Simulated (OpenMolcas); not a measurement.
# A workflow on C3H4F2 (SMILES C/C(F)=C/F), part 3 of 3

OpenMolcas 26.06. The steps go on from the part before.

**6. The energy along one coordinate at MC-PDFT[tPBE](2,2)/ANO-R1 (sfX2C, RICD fitting) (run 5)**

Input file step5.input:

```
* C3H4F2 MC-PDFT
>>> EXPORT MOLCAS_PRINT=2
>>> COPY $CurrDir/step2.RasOrb $Project.RasOrb
>>> ForEach K in (1, 2, 3, 4, 5, 6, 7, 8, 9)

&GATEWAY
 COORD
 $CurrDir/point$K.xyz
 BASIS
 ANO-R1
 GROUP
 NoSym
 RICD

&SEWARD

&RASSCF
 FILEORB
 $Project.RasOrb
 SPIN
 1
 NACTEL
 2 0 0
 INACTIVE
 19
 RAS2
 2
 ORBLISTING
 Nothing

&MCPDFT
 KSDFT
 T:PBE
>>> EndDo
```

Command:

```console
$ export MOLCAS_MEM=1860
$ pymolcas step5.input > step5.log
```

The program printed:

```text
--- Start Module: gateway ---

                                              &GATEWAY

                       available to each process: 1.9 GB of memory, 1 thread

++    Symmetry information:
      ---------------------

                    Character Table for C1

                             E
                    a        1  x, y, xy, Rz, z, xz, Ry, yz, Rx, I
--

++    Basis set information:
      ----------------------

      Basis set label: C.ANO-R...3S2P1D.

      Electronic valence basis set:
      ------------------
      Associated Effective Charge   6.000000 au
      Associated Actual Charge      6.000000 au
      Nuclear Model: Finite nucleus - Gaussian distribution
        Gaussian exponent, Xi/bohr**(-2):  6.80775E+08

      Shell  nPrim  nBasis  Cartesian Spherical Contaminant
         s      12       3        X
         p       7       2        X
         d       3       1                 X

      Basis set label: F.ANO-R...3S2P1D.

      Electronic valence basis set:
      ------------------
      Associated Effective Charge   9.000000 au
      Associated Actual Charge      9.000000 au
      Nuclear Model: Finite nucleus - Gaussian distribution
        Gaussian exponent, Xi/bohr**(-2):  5.35469E+08

      Shell  nPrim  nBasis  Cartesian Spherical Contaminant
         s      13       3        X
         p       8       2        X
         d       4       1                 X

      Basis set label: C.ANO-R...3S2P1D.

      Electronic valence basis set:
      ------------------
      Associated Effective Charge   6.000000 au
      Associated Actual Charge      6.000000 au
      Nuclear Model: Finite nucleus - Gaussian distribution
        Gaussian exponent, Xi/bohr**(-2):  6.80775E+08

      Shell  nPrim  nBasis  Cartesian Spherical Contaminant
         s      12       3        X
         p       7       2        X
         d       3       1                 X

      Basis set label: F.ANO-R...3S2P1D.

      Electronic valence basis set:
      ------------------
      Associated Effective Charge   9.000000 au
      Associated Actual Charge      9.000000 au
      Nuclear Model: Finite nucleus - Gaussian distribution
        Gaussian exponent, Xi/bohr**(-2):  5.35469E+08

      Shell  nPrim  nBasis  Cartesian Spherical Contaminant
         s      13       3        X
         p       8       2        X
         d       4       1                 X

      Basis set label: H.ANO-R...2S1P.

      Electronic valence basis set:
      ------------------
      Associated Effective Charge   1.000000 au
      Associated Actual Charge      1.000000 au
      Nuclear Model: Finite nucleus - Gaussian distribution
        Gaussian exponent, Xi/bohr**(-2):  2.12482E+09

      Shell  nPrim  nBasis  Cartesian Spherical Contaminant
         s       7       2        X
         p       4       1        X
--

++    Molecular structure info:
      -------------------------

                    ************************************************
                    **** Cartesian Coordinates / bohr, angstrom ****
                    ************************************************

     Center  Label                x              y              z                     x              y              z
        1      C1               1.325250      -0.858816       1.088367              0.701292      -0.454466       0.575939
        2      C2               0.224499       0.570697      -0.661404              0.118800       0.302000      -0.350000
        3      F3               1.840026       1.818106      -2.158256              0.973700       0.962100      -1.142100
[... 5 lines of this table left out ...]
        9      H9              -3.635833      -0.123588       0.137383             -1.924000      -0.065400       0.072700

                    ***************************************
                    *    InterNuclear Distances / bohr    *
                    ***************************************

               1 C1            2 C2            3 F3            4 C4            5 F5            6 H6
    1 C1       0.000000
    2 C2       2.513336        0.000000
    3 F3       4.239277        2.531111        0.000000
    4 C4       4.467303        2.501525        4.351546        0.000000
[... 4 lines of this table left out ...]
    9 H9       5.104633        4.002782        6.247013        2.043262        3.848271        6.536909

               7 H7            8 H8            9 H9
    7 H7       0.000000
    8 H8       3.352247        0.000000
    9 H9       6.536855        4.454619        0.000000

                    *******************************************
                    *    InterNuclear Distances / angstrom    *
                    *******************************************

               1 C1            2 C2            3 F3            4 C4            5 F5            6 H6
    1 C1       0.000000
    2 C2       1.330000        0.000000
    3 F3       2.243329        1.339406        0.000000
    4 C4       2.363995        1.323750        2.302739        0.000000
[... 4 lines of this table left out ...]
    9 H9       2.701255        2.118181        3.305777        1.081247        2.036417        3.459184

               7 H7            8 H8            9 H9
    7 H7       0.000000
    8 H8       1.773933        0.000000
    9 H9       3.459155        2.357283        0.000000

[... 164 lines left out ...]
      Convergence after 11 iterations
[... 12 lines left out ...]
      conf/sym  11     Coeff  Weight
[... 14 lines left out ...]
      RASSCF energy for state  1                   -315.09116168
[... 42 lines left out ...]
      Dipole Moment (debye):
[... 107 lines left out ...]
      Wave function energy weight                0.00
[... 294 lines left out ...]
      Nuclear repulsion energy =  173.55754371
[... 89 lines left out ...]
      printout of CI-coefficients larger than  0.05 for root  1
[... 9 lines left out ...]
      *                                                    Final results                                                     *
[... 19 lines left out ...]
::    RASSCF root number  1 Total energy:   -315.11466684
[... 82 lines left out ...]
      Spin density orbitals for root   1 are written to the SPDORB.1 file
[... 117 lines left out ...]
      Total MCPDFT energy for state   1                                  -316.31307627
[... 303 lines left out ...]
      Convergence after 10 iterations
[... 12 lines left out ...]
      conf/sym  11     Coeff  Weight
[... 14 lines left out ...]
      RASSCF energy for state  1                   -315.10859727
[... 42 lines left out ...]
      Dipole Moment (debye):
[... 109 lines left out ...]
      Wave function energy weight                0.00
[... 286 lines left out ...]
      Nuclear repulsion energy =  166.10896669
[... 89 lines left out ...]
      printout of CI-coefficients larger than  0.05 for root  1
[... 9 lines left out ...]
      *                                                    Final results                                                     *
[... 19 lines left out ...]
::    RASSCF root number  1 Total energy:   -315.07800950
[... 83 lines left out ...]
      Spin density orbitals for root   1 are written to the SPDORB.1 file
[... 117 lines left out ...]
      Total MCPDFT energy for state   1                                  -316.27053507
[... 303 lines left out ...]
      Convergence after 10 iterations
[... 12 lines left out ...]
      conf/sym  11     Coeff  Weight
[... 14 lines left out ...]
      RASSCF energy for state  1                   -315.03048750
[... 42 lines left out ...]
      Dipole Moment (debye):
[... 109 lines left out ...]
      Wave function energy weight                0.00
[... 286 lines left out ...]
      Nuclear repulsion energy =  156.69993591
[... 89 lines left out ...]
      printout of CI-coefficients larger than  0.05 for root  1
[... 9 lines left out ...]
      *                                                    Final results                                                     *
[... 19 lines left out ...]
::    RASSCF root number  1 Total energy:   -314.98446158
[... 81 lines left out ...]
      Spin density orbitals for root   1 are written to the SPDORB.1 file
[... 117 lines left out ...]
      Total MCPDFT energy for state   1                                  -316.16639759
[... 303 lines left out ...]
      Convergence after 10 iterations
[... 12 lines left out ...]
      conf/sym  11     Coeff  Weight
[... 14 lines left out ...]
      RASSCF energy for state  1                   -314.95477020
[... 42 lines left out ...]
      Dipole Moment (debye):
[... 107 lines left out ...]
      Wave function energy weight                0.00
[... 286 lines left out ...]
      Nuclear repulsion energy =  147.49552040
[... 89 lines left out ...]
      printout of CI-coefficients larger than  0.05 for root  1
[... 9 lines left out ...]
      *                                                    Final results                                                     *
[... 19 lines left out ...]
::    RASSCF root number  1 Total energy:   -314.94214810
[... 81 lines left out ...]
      Spin density orbitals for root   1 are written to the SPDORB.1 file
[... 117 lines left out ...]
      Total MCPDFT energy for state   1                                  -316.10954711
[... 305 lines left out ...]
      Convergence after  7 iterations
[... 12 lines left out ...]
      conf/sym  11     Coeff  Weight
[... 14 lines left out ...]
      RASSCF energy for state  1                   -314.93925404
[... 42 lines left out ...]
      Dipole Moment (debye):
[... 14 lines left out ...]
++    LoProp analysis:
      ----------------

++    Static properties:
      ------------------

      LoProp Charges per center

                   C1       C2       F3       C4       F5       H6       H7       H8       H9
      Nuclear      6.0000   6.0000   9.0000   6.0000   9.0000   1.0000   1.0000   1.0000   1.0000
      Electronic  -6.7342  -5.7781  -9.2122  -6.0553  -9.2373  -0.7552  -0.7552  -0.7545  -0.7181

      Total       -0.7342   0.2219  -0.2122  -0.0553  -0.2373   0.2448   0.2448   0.2455   0.2819
--

      Natural Bond Order analysis for root number:  1

++    Natural Bond Order analysis
      ---------------------------
      Based on LoProp computed density
      -------------------------------------------------------------------------------------
      Atom A       Atom B       Bond Order | Atom A       Atom B       Bond Order
        C2           C4             0.800  |   C4           H9             0.801
      -------------------------------------------------------------------------------------
      NBO located      3.203 electrons involved in    2 bonds.
      NBO located      0.997 non-bonded electrons on atom C1
      NBO located      0.998 non-bonded electrons on atom C2
      NBO located      1.000 non-bonded electrons on atom F3
      NBO located      0.990 non-bonded electrons on atom C4
      NBO located      1.000 non-bonded electrons on atom F5
      The remaining   14.594 electrons are to be considered as diffuse
--

--

      Average orbitals are written to the RASORB file
      Natural orbitals for root   1 are written to the RASORB.1 file
      Spin density orbitals for root   1 are written to the SPDORB.1 file

--- Stop Module: rasscf /rc=_RC_ALL_IS_WELL_ ---
--- Module rasscf spent 2 seconds ---

--- Start Module: mcpdft ---

                                              &MCPDFT

                       available to each process: 1.9 GB of memory, 1 thread

 ###############################################################################
 ###    WARNING: Deprecation warning: KSDF should be replaced                ###
 ###    with FUNC keyword                                                    ###
 ###############################################################################

++    Wave function specifications:
      -----------------------------

      Number of closed shell electrons          38
      Number of electrons in active shells       2
      Max number of holes in RAS1 space          0
      Max nr of electrons in RAS3 space          0
      Number of inactive orbitals               19
      Number of active orbitals                  2
      Number of secondary orbitals              69
      Spin quantum number                      0.0
      State symmetry                             1
      Number of CSFs                             3
      Number of RASSCF root(s) available         1
--

++    Orbital specifications:
      -----------------------

      Symmetry species                           1
                                                 a
      Frozen orbitals                            0
      Inactive orbitals                         19
      Active orbitals                            2
      RAS1 orbitals                              0
      RAS2 orbitals                              2
      RAS3 orbitals                              0
      Secondary orbitals                        69
      Deleted orbitals                           0
      Number of basis functions                 90
--

++    MCPDFT specifications:
      ----------------------

      Cholesky decomposition                     On
      Type of calculation                        MC-PDFT
      On-Top Functional                          T:PBE
      Exchange scaling factor                    1.00
      Correlation scaling factor                 1.00
      Wave function energy weight                0.00
--

      Numerical integration parameters
      --------------------------------
      Radial quadrature type:                         MHL
      Size of radial grid:                            75
      Lebedev angular grid:                           29
      Angular grid pruned with the crowding factor:  3.00E+00
                                 and fading factor:  6.00E+00
      Screening threshold for integral computation:   1.00E-11
      Radial quadrature accuracy:                     1.00E-25
      Maximum batch size:                             128
      AO values are stored on disk

++    DFT functional specifications:
      ------------------------------
      Using Libxc version: 6.2.2
      Please cite the following reference:
      S. Lehtola, C. Steigemann, M. J.T. Oliveira, and M. A.L. Marques.,  SoftwareX 7, 1–5 (2018) doi:10.1016/j.softx.2017.11.002

      * Perdew, Burke & Ernzerhof
        - J. P. Perdew, K. Burke, and M. Ernzerhof.,  Phys. Rev. Lett. 77, 3865 (1996) doi:10.1103/PhysRevLett.77.3865
        - J. P. Perdew, K. Burke, and M. Ernzerhof.,  Phys. Rev. Lett. 78, 1396 (1997) doi:10.1103/PhysRevLett.78.1396
      * Perdew, Burke & Ernzerhof
        - J. P. Perdew, K. Burke, and M. Ernzerhof.,  Phys. Rev. Lett. 77, 3865 (1996) doi:10.1103/PhysRevLett.77.3865
        - J. P. Perdew, K. Burke, and M. Ernzerhof.,  Phys. Rev. Lett. 78, 1396 (1997) doi:10.1103/PhysRevLett.78.1396
--
   File JOBOLD not found -- use JOBIPH.
      The MO-coefficients are taken from the file:
      JOBIPH
 Reference MC-SCF energies taken from JOBIPH

++    MC-PDFT RESULTS, STATE 0001
      ---------------------------

      MCSCF reference energy                                             -314.93925404

      Integrated total density:                                                 40.000
      Integrated alpha density before functional transformation:                20.000
      Integrated  beta density before functional transformation:                20.000
      Integrated alpha density  after functional transformation:                20.991
      Integrated  beta density  after functional transformation:                19.009
      Integrated alpha tau     before functional transformation:                 0.000
      Integrated  beta tau     before functional transformation:                 0.000
      Integrated alpha tau      after functional transformation:                 0.000
      Integrated  beta tau      after functional transformation:                 0.000
      NOTE:
      Densities after transformation are intermediate quantities
      and should not be interpreted as real spin densities

      Exchange energy scaling factor                                          1.000000
      Correlation energy scaling factor                                       1.000000

      Integrated alpha exchange energy                                      -18.990850
      Integrated beta  exchange energy                                      -18.016876
      Integrated  correlation   energy                                       -1.305502

      Nuclear Repulsion energy                                            142.36588313
      CASSCF contribution energy                                         -277.79210597
      On-top energy                                                       -38.31322734

      Total MCPDFT energy for state   1                                  -316.10533331
--

::    MCPDFT root number  1 Total energy:   -316.10533331

--- Stop Module: mcpdft /rc=_RC_ALL_IS_WELL_ ---
--- Module mcpdft spent 1 second ---

>>> END FOREACH

.##################.
.# Happy landing! #.
.##################.

    Timing: Wall=72.62 User=65.55 System=6.83
```

It took 73 s on 1 thread of Arm Neoverse V1, shared host; peak memory 0.089 GiB.

The scan, from its lowest point:

```csv
C2–C1 (Å),energy (kJ/mol)
1.330,48.8
1.478,0.0
1.626,23.6
1.847,111.7
2.143,247.0
2.512,385.1
2.955,485.7
3.547,534.4
4.433,545.4
```

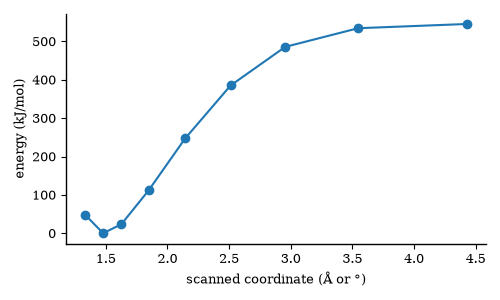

Energy along the scan.

**7. Outcome**

The summary covers parts 1 to 3.

```
                                                   quantity          value
                             run 1, HF/ANO-R0: total energy  -314.39208 Eh
                            run 1, HF/ANO-R0: dipole moment         1.36 D
                              run 1, HF/ANO-R0: HOMO energy      -10.11 eV
                              run 1, HF/ANO-R0: LUMO energy        4.84 eV
                            run 1, HF/ANO-R0: HOMO–LUMO gap       14.96 eV
                    run 2, CASSCF(2,2)/ANO-R1: total energy  -315.11466 Eh
  run 2, CASSCF(2,2)/ANO-R1: dipole moment (CASSCF density)         3.15 D
       run 3, CASPT2(2,2)/ANO-R1: lowest energy of the scan  -315.89321 Eh
    run 4, SC-NEVPT2(2,2)/ANO-R1: lowest energy of the scan  -315.88874 Eh
run 5, MC-PDFT[tPBE](2,2)/ANO-R1: lowest energy of the scan  -316.31308 Eh
```

Mulliken charges (run 1, HF/ANO-R0) run from -0.89 on C1 to +0.30 on H7. Mulliken charges (run 2, CASSCF(2,2)/ANO-R1) run from -0.26 on F3 to +0.35 on C2.
